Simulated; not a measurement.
System: PtSe₂, space group P-3m1 (No. 164).

The given structure:
```yaml
crystal:
  lattice:
    - [3.72400, 0.00000, 0.00000]
    - [-1.86200, 3.22508, 0.00000]
    - [0.00000, 0.00000, 5.06200]
  atoms:
    - { symbol: Pt, position: [0.00000, 0.00000, 0.00000] }
    - { symbol: Se, position: [0.66667, 0.33333, 0.75000] }
    - { symbol: Se, position: [0.33333, 0.66667, 0.25000] }
```

Calculation: all-electron LAPW DFT, no spin polarisation; energies at scaled volumes of the given cell, shape and fractions fixed, counted from the fit's minimum, third-order Birch-Murnaghan fit. Level: r2SCAN. Hubbard U: Pt d 6 eV.

k mesh 8×8×5; occupations Fermi–Dirac; smearing width 0.05 eV; potentials all electron LAPW, inner shells corrected to Dirac's equation; program settings basis error eV/atom 0.0005.

Describe the result: the energy and pressure against volume. The volume takes the values 19.05, 19.45, 19.86, 20.27, 20.67, 21.08, 21.48 Å³/atom.

A third-order Birch–Murnaghan fit gives V0 = 20.79 Å³/atom, B0 = 126 GPa and B′ = 4.8. The energy is 67.91 meV/atom at volume 19.05 Å³/atom and 8.39 meV/atom at 21.48 Å³/atom; the lowest computed point is at volume 20.67 Å³/atom (0.28 meV/atom). The pressure falls from 13.61 GPa at volume 19.05 Å³/atom to −3.78 GPa at 21.48 Å³/atom, and changes sign near 20.80 Å³/atom.

```json
{"volume (Å³/atom)": "19.05", "energy (meV/atom)": "67.91", "pressure (GPa)": "13.61"}
{"volume (Å³/atom)": "19.45", "energy (meV/atom)": "38.39", "pressure (GPa)": "9.82"}
{"volume (Å³/atom)": "19.86", "energy (meV/atom)": "17.91", "pressure (GPa)": "6.44"}
{"volume (Å³/atom)": "20.27", "energy (meV/atom)": "5.50", "pressure (GPa)": "3.43"}
{"volume (Å³/atom)": "20.67", "energy (meV/atom)": "0.28", "pressure (GPa)": "0.75"}
{"volume (Å³/atom)": "21.08", "energy (meV/atom)": "1.48", "pressure (GPa)": "-1.64"}
{"volume (Å³/atom)": "21.48", "energy (meV/atom)": "8.39", "pressure (GPa)": "-3.78"}
```

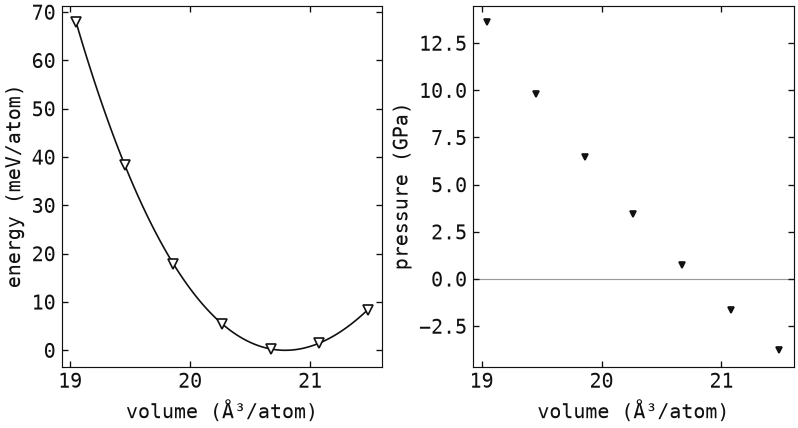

Keep in mind: spin-orbit coupling left out, heavy elements; the program warns: filled band counts differ across k points; shape and atomic fractions are frozen while scaling, which makes layered, chain and framework solids too stiff.

A run of the r2SCAN+U equation of state behind this (3 atoms in its input) took 3.9 min of wall time on 2 threads of Arm Neoverse V2. The host was shared, so the time is rough. The program was a development build.
